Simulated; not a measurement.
# SrAl2S4 (Cccm): V_S (site 2), q = 0, part 2 of 2

How does the lattice of SrAl2S4 (Cccm) respond to V_S (site 2) at charge 0, and which states lie at the filling edge? The model is a cell of 56 host atoms with 1 S taken out.

Plane-wave PAW DFT, PBEsol; relaxation and single points of a defect supercell.

So far: The starting structure; Relaxation, PBEsol.

## (3) Single point on the relaxed structure

Level of this step: plane-wave PAW DFT, PBEsol; single point of a neutral defect supercell on the structure relaxed with PBEsol.

The relaxed structure is kept and the sampling changed to a 2×2×2 shifted mesh. This run also reports how far each state near the gap is spread.

The sampling is now a 2×2×2 shifted mesh.

q0.point/input.yaml reads:

```yaml
crystal:
  checkpoint: "../q0.relax.run"
  host: checkpoint
basis:
  ecutwfc: 420
  xc_grid: 2
hamiltonian:
  xc: pbesol
kpoints:
  mp_grid: { grid: [2, 2, 2], shift: [0.5, 0.5, 0.5] }
scf:
  occupations: { method: fermi_dirac, width: 0.01 }
  max_iter: 80
output:
  forces: true
  eigenvalues: true
  charged_corrections:
    epsilon: [5.15, 4.65, 4.64]
    static_epsilon: [9.32, 8.46, 7.92]
    defect_position: [0.417431, 0.417431, 0.832569]
  eigenstates: { localisation: true }
  populations: true
  band_densities: [{ bands: [v1, v1] }, { bands: [c1, c1] }]
  write_density: true
  write_potential: true
  volumetric_format: npy
  elf: true
checkpoint:
  read: "../q0.relax.run"
  write: "../q0.point.run"
  compress: false
  write_wavefunctions: false
  write_every: 100000
```

Run with:

```bash
$ dft run input.yaml --threads 4 --pin off --max-ram 7536MiB --backend cpu --events-out ev --progress --plain --runs-dir out
```

Numbers of over 12 decimals in the logs are rounded to 6 here.

Log:

```text
[...]
crystal.checkpoint: the structure is that of <dir>, a `relax` run, at its step 6: its result, under pbesol at a charge of 0 e; 55 atoms read, 0 with a starting moment; crystal.structure_sha256 for this input is
[...]
Crystal: 55 atoms, lattice volume = 1277.713 Å³
Basis set: ecut = 420 eV, 24919 PW (Γ), exchange–correlation on 200×162×160 points (8 copies of the dense FFT grid, shifted against one another)
Bands: 212, of which v1, the nominal top of the filled ones, is band 157 counted from 1 (156 counted from 0)
Symmetry: 1 space group operations
[...]
k-points: 4 of 8 (time reversal used)
[...]
Stability of the state it starts from, as read at its close in the unpolarized treatment: not read negative (Ritz values of 1 − χ₀K, real part plus size of imaginary part, from 1.1 to 1.7, by its mixing steps under no symmetry)
[...]
iter 1 solved again at ethr=7.35e-7 eV; its pass at ethr=3.10e-3 eV (dr2=2.31e-3 eV) is discarded
[...]
SCF iter   6: F=-63841.323021 eV  HF=-63841.323021 eV  |F-HF|=1.84e-8  |Δ(HF+E_count)|=   1.75e-7  Δρ=6.20e-7  dr2=1.23e-8  ethr=3.18e-11  ⟨swp⟩=15.5  Hψ=6962  notcnv=0
SCF 1 converged in 6 iterations: F = -63841.323021 eV  dr2 = 1.23e-8
[...]
SCF converged after 6 iterations
Free energy (F): -63841.323021 eV
[...]
Internal energy: -63841.323021 eV  (E = F + TS)
E sigma→0 (E₀):  -63841.323021 eV
Fermi energy:    6.570592 eV
[...]
--- Forces (eV/Å), atoms counted from 1 ---
  atom   1  Sr    -0.00105605     0.00063036    -0.00520836
  atom   2  Sr    -0.00028070    -0.00221794    -0.01109535
  [... 3 atoms left out ...]
  atom   6  Sr    -0.00270261    -0.00070020    -0.01279879
  [... 1 atom left out ...]
  atom   8  Sr     0.00445937     0.00034849    -0.01507090
  [... 3 atoms left out ...]
  atom  12  Al     0.01727269     0.00942034     0.00656856
  [... 1 atom left out ...]
  atom  14  Al    -0.00580059    -0.00442703    -0.01569989
  [... 3 atoms left out ...]
  atom  18  Al     0.00720055    -0.01283826     0.00253818
  [... 9 atoms left out ...]
  atom  28  S      0.00311159    -0.00160271     0.00674291
  [... 1 atom left out ...]
  atom  30  S     -0.01010096     0.00486310     0.01388153
  [... 17 atoms left out ...]
  atom  48  S     -0.01967290    -0.00658402     0.02500065
  atom  49  S     -0.01316119    -0.00411694    -0.01162592
  [... 2 atoms left out ...]
  atom  52  S      0.03522177    -0.00318261     0.00890190
  [... 3 atoms left out ...]
  max |Σ_I F_I| component: 1.46e-5 eV/Å
--- Band table (eV) ---
[...]
[... further k-points left out ...]
--- Löwdin populations: 55 sites ---
  site symbol       q [e]
     0     Sr      8.3249
     1     Sr      8.3256
  [... 3 atoms left out ...]
     5     Sr      8.3162
  [... 1 atom left out ...]
     7     Sr      8.3162
  [... 3 atoms left out ...]
    11     Al      2.7404
  [... 1 atom left out ...]
    13     Al      2.7393
  [... 3 atoms left out ...]
    17     Al      2.4529
  [... 9 atoms left out ...]
    27      S      6.5783
  [... 1 atom left out ...]
    29      S      6.5780
  [... 17 atoms left out ...]
    47      S      6.5946
    48      S      6.5733
  [... 2 atoms left out ...]
    51      S      6.5742
  [... 3 atoms left out ...]
  spilling = 0.012412 (of n_electrons = 314.000000)
--- Band densities, each state counted as filled ---
  window                                       electrons  max residual (eV)  cut levels
  bands: [v1, v1]                               2.000000             3.0e-9           0
  bands: [c1, c1]                               2.000000             3.6e-4           0
```

Elapsed: 90 s, on 4 threads of Arm Neoverse V1, shared host; peak memory 4.7 GiB; 5.7 min of CPU time.

Under PBEsol at a 2×2×2 shifted mesh the largest force component on this structure is 0.05 eV/Å.

From eigenstates.tsv, first k-point; energies on the run's zero. The participation number counts the atoms that a state is spread over, of 55; bands count from 0.

| spin | band | energy (eV) | occupation | participation | largest share on | share |
| --- | --- | --- | --- | --- | --- | --- |
| both | 151 | 4.007 | 2.00 | 23.6 | S54 | 0.12 |
| both | 152 | 4.068 | 2.00 | 27.7 | S54 | 0.10 |
| both | 153 | 4.117 | 2.00 | 25.1 | S44 | 0.06 |
| both | 154 | 4.149 | 2.00 | 25.3 | S37 | 0.06 |
| both | 155 | 4.186 | 2.00 | 22.3 | S48 | 0.09 |
| both | 156 | 5.267 | 2.00 | 6.3 | Al12 | 0.25 |
| both | 157 | 7.865 | 0.00 | 10.3 | Al14 | 0.21 |
| both | 158 | 8.205 | 0.00 | 27.2 | Al14 | 0.09 |
| both | 159 | 8.312 | 0.00 | 38.9 | Sr8 | 0.06 |
| both | 160 | 8.343 | 0.00 | 41.3 | Al19 | 0.05 |
| both | 161 | 8.386 | 0.00 | 41.0 | Sr8 | 0.05 |

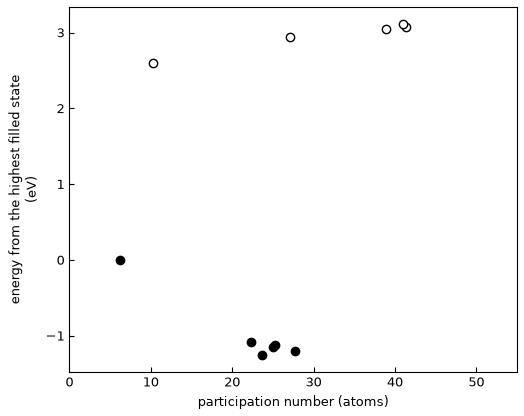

States next to the filling edge at the first k-point: energy against spread. Filled marks are occupied, open marks empty.

Under PBEsol at the first k-point of a 2×2×2 shifted mesh, the highest filled state is spread over 6 of 55 atoms, and the lowest empty one, 2.60 eV above it, is spread over 10 of 55 atoms.

Löwdin populations of the atoms near the centre, and their excess over far atoms of the same element, which can also hold differences between inequivalent host sites (the log counts sites from 0):

| atom | distance from the centre (Å) | electrons | excess |
| --- | --- | --- | --- |
| Al12 | 2.10 | 2.740 | 0.289 |
| Al14 | 2.10 | 2.739 | 0.288 |
| Sr6 | 3.18 | 8.316 | -0.009 |
| Sr8 | 3.18 | 8.316 | -0.009 |
| S49 | 3.41 | 6.573 | 0.004 |
| S52 | 3.42 | 6.574 | 0.005 |
| S48 | 3.54 | 6.595 | 0.025 |
| S28 | 3.67 | 6.578 | 0.009 |

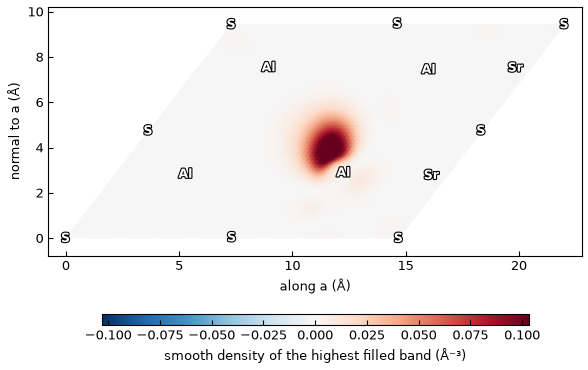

Smooth density of the highest filled band in the ac plane at fractional y = 0.417, through the centre, with atoms of Sr and Al and S within 0.45 Å of it.

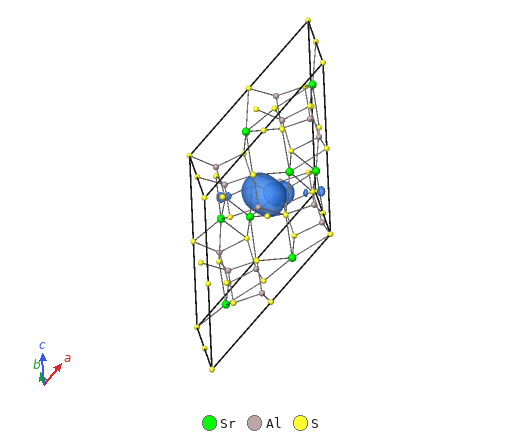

Surface of smooth density of the highest filled band = 0.028 Å⁻³, which holds about 50 % of the integral of its size. Bonds to atoms that aren't drawn are left out.

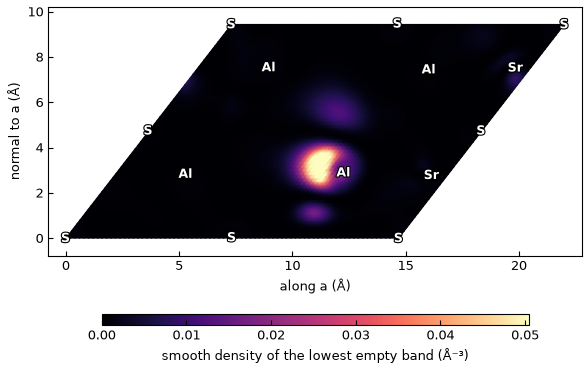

Smooth density of the lowest empty band in the ac plane at fractional y = 0.417, through the centre, with atoms of Sr and Al and S within 0.45 Å of it.

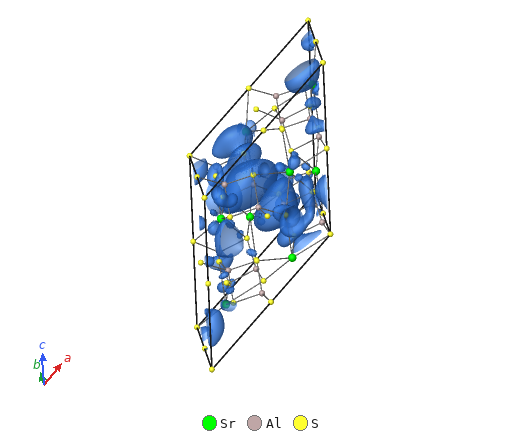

Surface of smooth density of the lowest empty band = 0.0031 Å⁻³, which holds about 70 % of the integral of its size. Bonds to atoms that aren't drawn are left out.

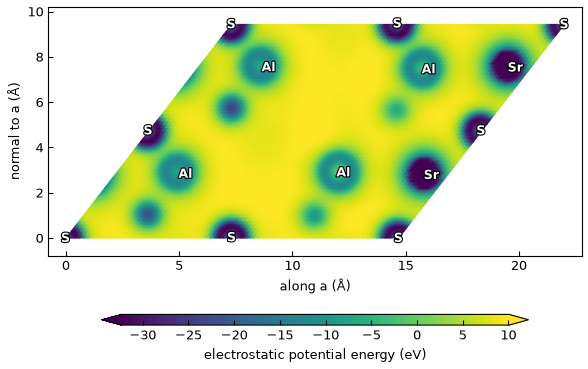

Electrostatic potential energy in the ac plane at fractional y = 0.417, through the centre, with atoms of Sr and Al and S within 0.45 Å of it. With pseudopotentials it is smooth inside the atoms' cores, unlike the true potential.

From the caveats of place-levels on the PBEsol run of this state at a 2×2×2 shifted mesh, each cut to its opening words:

- charge 0: its displacements don't fall off away from the defect: farther atoms stand 0.016 Å off the host's places

## (4) What came out

```json
{
 "charge": "0",
 "total moment": "none, the run has no spin polarisation",
 "energy gained in the first finished relaxation of this state as set up": "0.95 eV, from the randomly displaced start",
 "largest displacement from the ideal sites": "0.18 Å",
 "atoms nearest to the centre": "Al 2.10, Al 2.10, Sr 3.18, Sr 3.18, S 3.41, S 3.42 Å",
 "highest filled state at the first k-point": "spread over 6 of 55 atoms",
 "lowest empty state at the first k-point": "2.60 eV above it, spread over 10 of 55 atoms"
}
```

At charge 0 the cell relaxes by 0.95 eV from its start (a figure that depends in part on that start) in its first finished relaxation; after the last one (PBEsol) atoms stand up to 0.18 Å from the ideal sites; at the first k-point the highest filled state is spread over 6 of 55 atoms and the lowest empty one lies 2.60 eV above it. place-levels (PBEsol) holds charge 0 at 0 μB, and puts (+1/0) at 1.08 eV (no change of the lowest state) and (0/−1) at 3.47 eV above the valence top, with a gap of 3.80 eV. The energy fell by 0.952 eV from the randomly displaced start; against the sites as typed, Al12 ends farthest off, by 0.18 Å, once the mean shift is taken out. What this leaves open: PBEsol makes the gap too small and tends to spread out bound carriers.

[Logs are printed without paths, hosts, clocks, repeated set-up lines and the standing remarks that a program may print on its own settings, such as how far it seeks lower states.]

[Hosts, paths, dates, database ids (printed as entryN), source tags and the programs' standing remarks are cut or masked in the printed files.]

[A defect's name tells the site on which it was built; relaxed atoms can leave that site.]

[For some hosts the program warned that the k-mesh of the response run may be too coarse for force constants and the static dielectric constant; such warnings are not shown here.]
